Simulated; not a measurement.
## EuCd2P2: parallel and opposed starts

Aim: find out whether EuCd2P2 carries moments, and which collinear order costs least.

Main program and level: unnamed code; PBE with U = 6 eV on Eu f; plane-wave spin-polarised DFT, collinear, default PAW files, self-consistent single point.

**1. The structure**

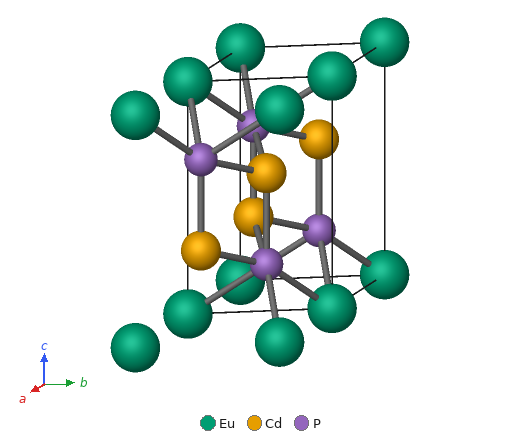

The starting structure, seen slightly off an axis (europium teal, cadmium orange, phosphorus purple). 2×1×1 cells are drawn. Bonds to atoms that aren't drawn are left out. Some periodic images of atoms are drawn too.

**2. Run 1 (ferro +)**

A self-consistent run from these starting moments shows which magnetic state they lead to.

All moments start parallel, the simplest order.

File input.yaml:

```yaml
crystal:
  lattice:
    - [4.3397285508, 0.0, 0.0]
    - [-2.1698642754, 3.7583151705, 0.0]
    - [0.0, 0.0, 7.13261692]
  atoms:
    - { symbol: Eu, position: [0.0, 0.0, 0.0], spin: 7.0 }
    - { symbol: Cd, position: [0.66666667, 0.33333333, 0.36159118] }
    - { symbol: Cd, position: [0.33333333, 0.66666667, 0.63840882] }
    - { symbol: P, position: [0.66666667, 0.33333333, 0.75297234] }
    - { symbol: P, position: [0.33333333, 0.66666667, 0.24702766] }
magnetization:
  spin_polarized: true
kpoints:
  mp_grid: { grid: [12, 12, 6] }
hamiltonian:
  xc: pbe
  hubbard: { sites: [{ species: Eu, l: f, u_eff: 6.0 }] }
scf:
  occupations: { method: fermi_dirac, width: 0.1 }
  lower_state_search: "off"
checkpoint:
  write: ground.run
  compress: false
  write_wavefunctions: false
  write_every: 100000
```

The run is started by

```sh
dft run input.yaml --threads 4 --pin off --max-ram 8192MiB --backend cpu --events-out ev --progress --plain --runs-dir out
```

Numbers of over 12 decimals in the logs are rounded to 6 here.

What it wrote:

```text
Eu: projections on atomic orbitals take those of the free atom [Kr 4d10] 4f7 5s2 5p6 5d0 6s2, of charge +0.00 (hamiltonian.pseudopotentials.projection_atoms); the dataset's partial waves leave at most 1.0e-3 of an orbital's norm unspanned inside its sphere
Cd: projections on atomic orbitals take those of the free atom [Ar 3d10] 4s2 4p6 4d10 5s2, of charge +0.00 (hamiltonian.pseudopotentials.projection_atoms); the dataset's partial waves leave at most 1.3e-5 of an orbital's norm unspanned inside its sphere
P: projections on atomic orbitals take those of the free atom [Ne] 3s2 3p3, of charge +0.00 (hamiltonian.pseudopotentials.projection_atoms); the dataset's partial waves leave at most 1.0e-7 of an orbital's norm unspanned inside its sphere
Engine: dft, x86_64-unknown-linux-gnu
Pseudopotentials: kind: paw
Pseudopotential: Eu, paw, valence charge 17, recommended cutoff 420 eV (normal), Eu.paw
Pseudopotential: Cd, paw, valence charge 20, recommended cutoff 420 eV (normal), Cd.paw
Pseudopotential: P, paw, valence charge 5, recommended cutoff 420 eV (normal), P.paw
Functional definition: PBE
  parameter kappa = 0.804
  parameter beta = 0.066725
  exchange = pbe_x(kappa = kappa, mu = beta*pi^2/3)
  correlation = pbe_c(beta = beta)
Crystal: 5 atoms, lattice volume = 116.333 Å³
Basis set: ecut = 420 eV, 2273 PW (Γ)
Bands: 45, of which v1, the nominal top of the filled ones, is band 34 counted from 1 (33 counted from 0)
Symmetry: 12 space group operations
Space group: P-3m1 (ITA 164), of the structure as read, at distance tolerance 4.9e-5 Å
Magnetic group: BNS 164.85 (UNI 1315), of the structure as read, at distance tolerance 4.9e-5 Å
k-points: 100 of 864
Non-local potential: Eu, projectors of the file, l = 0: 3, l = 1: 2, l = 2: 2, l = 3: 3
Non-local potential: Cd, projectors of the file, l = 0: 3, l = 1: 2, l = 2: 2, l = 3: 1
Non-local potential: P, projectors of the file, l = 0: 2, l = 1: 2, l = 2: 2
PAW form: soft (Blöchl's): semilocal exchange-correlation on the pseudo side does not see the compensation charge
PAW one-centre angular grid: Eu, 590 points (default); XC on 64 Gauss nodes
PAW one-centre angular grid: Cd, 590 points (default); XC on 64 Gauss nodes
PAW one-centre angular grid: P, 110 points (default); XC on 64 Gauss nodes
Initial density: superposition of atomic densities (chi_scale 0.1, normalization cell)
Starting moments: Σ|m| = 7 μB on 1 of 5 sites
Initial wavefunctions: pseudopotential atomic-orbital guess
Functional: x = pbe(κ = 0.804, μ = 0.219515), c = pbe(β = 0.066725)
SCF iter   1: F=—  HF=-26789.619157 eV  |F-HF|=—  |Δ(HF+E_count)|=         —  Δρ=1.91e-1 (↑1.91e-1 ↓1.45e-1)  dr2=1.02e1  dr2_m=2.96e1  M=7.001 μB ∫|m|=7.563 μB  β_m=1.00  ethr=3.10e-3  ⟨swp⟩=6.5  Hψ=33168  notcnv=0
preconditioner: auto → Resta (q_TF=auto, 2.489 Å⁻¹)  ε∞=5.9  [insulator: Δε(μ)=0.736 eV  Ē_g=10.925 eV  σ=0.100 eV  W_gap=0.95  n_scr=34 (ndim 8)  ℏωp=24.1 eV  f_vac=0.010  D(μ)=0.01/eV (n_scr^D=0)  ε∞_Penn≈5.9]
spin=Collinear: Resta preconditioning applied to the charge; magnetization (m = ρ↑ − ρ↓) channel mixes plain (no charge-response kernel on spin).
SCF iter   2: F=—  HF=-26781.930500 eV  |F-HF|=—  |Δ(HF+E_count)|=    7.69e0  Δρ=3.52e-2 (↑3.52e-2 ↓1.91e-2)  dr2=3.38e0  dr2_m=5.45e-1  M=7.000 μB ∫|m|=7.315 μB  β_m=1.00  ethr=3.10e-3  ⟨swp⟩=3.1  Hψ=20832  notcnv=0  defer=785
SCF iter   3: F=—  HF=-26784.351102 eV  |F-HF|=—  |Δ(HF+E_count)|=    2.42e0  Δρ=7.63e-3 (↑7.63e-3 ↓6.42e-3)  dr2=2.54e-1  dr2_m=4.58e-3  M=7.000 μB ∫|m|=7.209 μB  β_m=1.00  ethr=3.10e-3  ⟨swp⟩=3.5  Hψ=18569  notcnv=0  defer=729
SCF iter   4: F=—  HF=-26786.675163 eV  |F-HF|=—  |Δ(HF+E_count)|=    2.32e0  Δρ=4.04e-3 (↑3.62e-3 ↓4.04e-3)  dr2=6.22e-2  dr2_m=2.20e-3  M=7.000 μB ∫|m|=7.194 μB  β_m=1.00  ethr=3.78e-4  ⟨swp⟩=3.1  Hψ=17945  notcnv=0  defer=691
SCF iter   5: F=—  HF=-26788.339934 eV  |F-HF|=—  |Δ(HF+E_count)|=    1.66e0  Δρ=2.41e-3 (↑2.41e-3 ↓2.32e-3)  dr2=5.83e-3  dr2_m=4.63e-3  M=7.000 μB ∫|m|=7.176 μB  β_m=0.30  ethr=9.28e-5  ⟨swp⟩=2.5  Hψ=15359  notcnv=0  defer=691
Mixer restart at iter 5: flushing history
spin-set hold released at iteration 5 (site moments contracting): the magnetisation degrees of freedom join the quasi-Newton model from the next iteration; the mixer history was flushed
SCF iter   6: F=—  HF=-26788.951508 eV  |F-HF|=—  |Δ(HF+E_count)|=   6.12e-1  Δρ=2.73e-3 (↑1.84e-3 ↓2.73e-3)  dr2=3.99e-3  dr2_m=4.96e-3  M=7.000 μB ∫|m|=7.174 μB  β_m=0.65  ethr=8.71e-6  ⟨swp⟩=2.5  Hψ=15473  notcnv=0  defer=690
SCF iter   7: F=—  HF=-26789.660684 eV  |F-HF|=—  |Δ(HF+E_count)|=   7.09e-1  Δρ=3.49e-3 (↑3.49e-3 ↓9.68e-4)  dr2=6.66e-3  dr2_m=5.15e-3  M=7.000 μB ∫|m|=7.161 μB  β_m=0.59  ethr=5.96e-6  ⟨swp⟩=3.0  Hψ=18917  notcnv=0  defer=690
SCF iter   8: F=—  HF=-26789.657749 eV  |F-HF|=—  |Δ(HF+E_count)|=   2.94e-3  Δρ=8.04e-4 (↑7.38e-4 ↓8.04e-4)  dr2=2.49e-4  dr2_m=6.01e-4  M=7.000 μB ∫|m|=7.167 μB  β_m=0.72  ethr=5.96e-6  ⟨swp⟩=2.0  Hψ=14368  notcnv=0  defer=690
SCF iter   9: F=—  HF=-26789.658751 eV  |F-HF|=—  |Δ(HF+E_count)|=   1.00e-3  Δρ=2.67e-4 (↑2.67e-4 ↓2.13e-4)  dr2=7.89e-5  dr2_m=5.12e-5  M=7.000 μB ∫|m|=7.167 μB  β_m=0.82  ethr=3.71e-7  ⟨swp⟩=2.5  Hψ=14499  notcnv=0  defer=690
SCF iter  10: F=—  HF=-26789.658836 eV  |F-HF|=—  |Δ(HF+E_count)|=   8.43e-5  Δρ=5.85e-5 (↑5.39e-5 ↓5.85e-5)  dr2=2.00e-5  dr2_m=1.95e-7  M=7.000 μB ∫|m|=7.168 μB  β_m=0.91  ethr=1.18e-7  ⟨swp⟩=2.0  Hψ=13589  notcnv=0  defer=690
SCF iter  11: F=—  HF=-26789.658851 eV  |F-HF|=—  |Δ(HF+E_count)|=   1.54e-5  Δρ=2.94e-5 (↑2.87e-5 ↓2.94e-5)  dr2=5.98e-6  dr2_m=1.97e-9  M=7.000 μB ∫|m|=7.168 μB  β_m=0.96  ethr=2.98e-8  ⟨swp⟩=2.0  Hψ=13634  notcnv=0  defer=690
SCF iter  12: F=—  HF=-26789.658857 eV  |F-HF|=—  |Δ(HF+E_count)|=   5.74e-6  Δρ=5.49e-6 (↑3.46e-6 ↓5.49e-6)  dr2=1.23e-7  dr2_m=4.83e-9  M=7.000 μB ∫|m|=7.168 μB  β_m=0.98  ethr=8.92e-9  ⟨swp⟩=2.0  Hψ=12710  notcnv=0  defer=690
SCF iter  13: F=-26789.658857 eV  HF=-26789.658857 eV  |F-HF|=7.51e-9  |Δ(HF+E_count)|=   1.85e-7  Δρ=1.84e-6 (↑1.84e-6 ↓1.01e-6)  dr2=8.73e-9  dr2_m=1.07e-9  M=7.000 μB ∫|m|=7.168 μB  ethr=1.49e-10  ⟨swp⟩=13.2  Hψ=41752  notcnv=0
SCF 1 converged in 13 iterations: F = -26789.658857 eV  dr2 = 8.73e-9
  greatest PAW one-centre occupation: 1.000 electrons in one spin orbital (limit 2), on the Cd atom at site 2 (counted from 0), in its partial waves of l = 0
SCF converged after 13 iterations
Magnetization: 6.9997 μB (36.9998 up, 30.0002 down)
Absolute magnetization: 7.1698 μB (∫|ρ↑−ρ↓|, with the PAW one-centre terms)
Spin contamination: 0.0125 ħ² per cell (⟨S²⟩ above its minimum at these occupations)
Per-site moments (μB) at R_I (Å): [(6.879312, 1.263505), (-0.00323606, 1.087113), (-0.00323606, 1.087113), (-0.028199, 1.087113), (-0.028199, 1.087113)]
Free energy (F): -26789.658857 eV
Harris-Foulkes:  -26789.658857 eV  (|F-HF|=7.51e-9)
Internal energy: -26789.657887 eV  (E = F + TS)
E sigma→0 (E₀):  -26789.658372 eV
Entropy (-TS):   -0.000970 eV (-0.194 meV/atom)
Fermi energy:    11.141422 eV
--- Per-component energies (eV) ---
  E_band       = -896.479336
  E_kinetic    = 1500.433435
  E_local      = -9472.811943  (includes V_loc(G=0)·N_el)
  E_nonlocal   = 612.642937
  E_hartree    = 4286.090383
  E_xc         = -654.691857
  E_vxc        = -769.128864  (∫ρ·V_xc dr)
  E_hubbard    = 0.132122  (on-site DFT+U / exact-exchange correction)
  E_vhub       = -20.687343  (the Hubbard potential's part of the band-sum identity)
  E_paw        = -15694.768564  (= ΣΔE_a)
  E_vpaw       = -1319.107972  (= ΣTr[D̂ρ^β])
  E_aug_tail   = 0.000032  (compensation charges beyond the density's cutoff)
  E_ewald      = -7366.684432
  E_smearing   = -0.000970  (= −TS)
  E_closure    = -0.000000  (closes the sum)
  Σ components = -26789.658857   (vs F -26789.658857, Δ=0.00e0)
Occupation matrices written to <dir>
```

Wall time 12 s (4 threads of Intel Xeon 6975P-C (Granite Rapids), shared host); peak memory 1.2 GiB; 44 s of CPU time.

Site moment by atom:

```csv
atom,site moment (μB)
Eu1,6.88
Cd2,0.00
Cd3,0.00
P4,-0.03
P5,-0.03
```

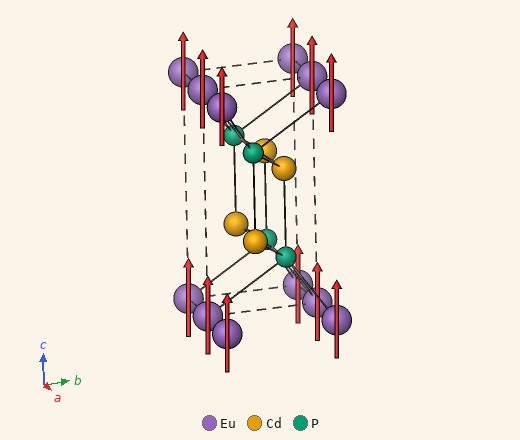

Site moment as arrows, the longest 6.88 μB. Up and down stand for the sign. Arrows give size and sign along the axis of quantisation, drawn up and down the page. Bonds to atoms that aren't drawn are left out. 2×1×1 cells are drawn. Some periodic images of atoms are drawn too.

The run ends ferromagnetic, with moments up to 6.88 μB.

**3. Order 2, typed as antiferro q=(0,1/2,0) +−**

Wavevectors q are in fractions of the reciprocal vectors of the first cell as typed.

Now an order with opposed moments, at the same cutoff and smearing.

This order needs a doubled cell of 10 atoms.

input.yaml, the sections that differ from step 2:

```yaml
crystal:
  lattice:
    - [4.3397285508, 0.0, 0.0]
    - [-4.3397285508, 7.516630341, 0.0]
    - [0.0, 0.0, 7.13261692]
  atoms:
    - { symbol: Eu, position: [0.0, 0.0, 0.0], spin: 7.0 }
    - { symbol: Eu, position: [0.0, 0.5, 0.0], spin: -7.0 }
    - { symbol: Cd, position: [0.66666667, 0.166666665, 0.36159118] }
    - { symbol: Cd, position: [0.66666667, 0.666666665, 0.36159118] }
    - { symbol: Cd, position: [0.33333333, 0.333333335, 0.63840882] }
    - { symbol: Cd, position: [0.33333333, 0.833333335, 0.63840882] }
    - { symbol: P, position: [0.66666667, 0.166666665, 0.75297234] }
    - { symbol: P, position: [0.66666667, 0.666666665, 0.75297234] }
    - { symbol: P, position: [0.33333333, 0.333333335, 0.24702766] }
    - { symbol: P, position: [0.33333333, 0.833333335, 0.24702766] }
kpoints:
  mp_grid: { grid: [12, 6, 6] }
# magnetization, hamiltonian, scf, checkpoint: as in step 2
```

What it wrote:

```text
[...]
Crystal: 10 atoms, lattice volume = 232.667 Å³
Basis set: ecut = 420 eV, 4561 PW (Γ)
Bands: 89, of which v1, the nominal top of the filled ones, is band 67 counted from 1 (66 counted from 0)
Symmetry: 4 space group operations
[...]
k-points: 134 of 432
[...]
Starting moments: Σ|m| = 14 μB on 2 of 10 sites
Starting magnetic order: antiferromagnet; a translation exchanges its spin sublattices: spin-degenerate at every k-point
[...]
SCF iter   1: F=—  HF=-53579.352125 eV  |F-HF|=—  |Δ(HF+E_count)|=         —  Δρ=1.70e-1 (↑1.70e-1 ↓1.70e-1)  dr2=2.06e1  dr2_m=5.92e1  M=0.000 μB ∫|m|=14.867 μB  β_m=1.00  ethr=3.10e-3  ⟨swp⟩=6.3  Hψ=45815  notcnv=0  defer=30
[...]
SCF iter  13: F=-53579.312266 eV  HF=-53579.312266 eV  |F-HF|=1.60e-8  |Δ(HF+E_count)|=   5.79e-7  Δρ=1.68e-6 (↑1.68e-6 ↓1.68e-6)  dr2=1.78e-8  dr2_m=2.62e-9  M=0.000 μB ∫|m|=14.255 μB  ethr=7.46e-11  ⟨swp⟩=3.0  Hψ=30405  notcnv=0
SCF 1 converged in 13 iterations: F = -53579.312266 eV  dr2 = 1.78e-8
[...]
SCF converged after 13 iterations
Magnetization: 0.0000 μB (67.0000 up, 67.0000 down)
Absolute magnetization: 14.2586 μB (∫|ρ↑−ρ↓|, with the PAW one-centre terms)
[...]
Per-site moments (μB) at R_I (Å): [(6.878954, 1.263505), (-6.878954, 1.263505), (0.00211326, 1.087113), (-0.00211326, 1.087113), (-0.00211326, 1.087113), (0.00211326, 1.087113), (-0.00548795, 1.087113), (0.00548795, 1.087113), (0.00548795, 1.087113), (-0.00548795, 1.087113)]
Free energy (F): -53579.312266 eV
[...]
Internal energy: -53579.310864 eV  (E = F + TS)
E sigma→0 (E₀):  -53579.311565 eV
Entropy (-TS):   -0.001401 eV (-0.140 meV/atom)
Fermi energy:    11.116393 eV
[...]
Occupation matrices written to <dir>
```

Wall time 32 s (4 threads); peak memory 3.9 GiB; 2.1 min of CPU time.

Site moment by atom:

```csv
atom,site moment (μB)
Eu1,6.88
Eu2,-6.88
Cd3,0.00
Cd4,0.00
Cd5,0.00
Cd6,0.00
P7,-0.01
P8,0.01
P9,0.01
P10,-0.01
```

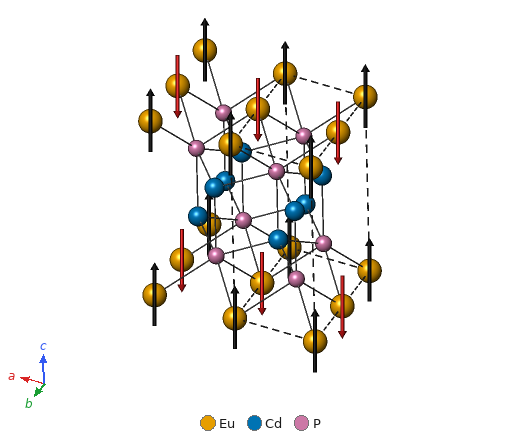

Site moment as arrows, the longest 6.88 μB. Up and down stand for the sign. Arrows give size and sign along the axis of quantisation, drawn up and down the page. The two directions have two colours. Bonds to atoms that aren't drawn are left out. 2×1×1 cells are drawn. Some periodic images of atoms are drawn too.

The run ends antiferromagnetic, with moments up to 6.88 μB, 0.545 meV an atom above the first run in free energy.

**4. The states side by side**

Lowest of the starts tried; no proof of the ground state. Ranking, by row:

```
             typed order        final state  order kept  energy over the lowest (meV an atom)  energy (meV a magnetic atom)  largest moment (μB)  net moment (μB a cell)  atoms
                 ferro +      ferromagnetic         yes                                     0                             0                6.879                       7      5
antiferro q=(0,1/2,0) +-  antiferromagnetic         yes                                 0.545                         2.724                6.879                       0     10
```

**5. Results**

| Property | Result |
| --- | --- |
| lowest state found | ferromagnetic (typed ferro +) |
| largest site moment in that state | 6.88 μB |
| net moment a cell in that state | 7 μB |
| next state | antiferromagnetic, 2.72 meV a magnetic atom higher |

What this shows: Of the runs that finished, the ferromagnetic state from the start «ferro +» lies lowest, with moments up to 6.88 μB, 2.7 meV a magnetic atom below the next, an antiferromagnetic state. The moments on Eu change by no more than 1 % between the orders, so they keep their size.

To bear in mind: Only 2 distinct collinear end states were compared; further patterns, canted and longer-period orders are not in the ranking. The cell is a computed entry of a database, at its computed volume; whether it is the phase that this substance takes at low temperature was not checked, so the results belong to this structure alone. The program's own search for lower states was off in the run that this rests on. The 4f shell is half filled, so it carries no orbital moment to first order.

[Logs and program files are shortened in this print: banners, set-up blocks, solver, clock and traceback lines can be left out without a mark of their own.]

[Logs are printed without paths, hosts, clocks, repeated set-up lines and the standing remarks that a program may print on its own settings, such as how far it seeks lower states.]

[Hosts, paths, dates, database ids (printed as entryN), source tags and the programs' standing remarks are cut or masked in the printed files.]

[Where a cell is said to come from a database of computed structures, the database is the Materials Project.]
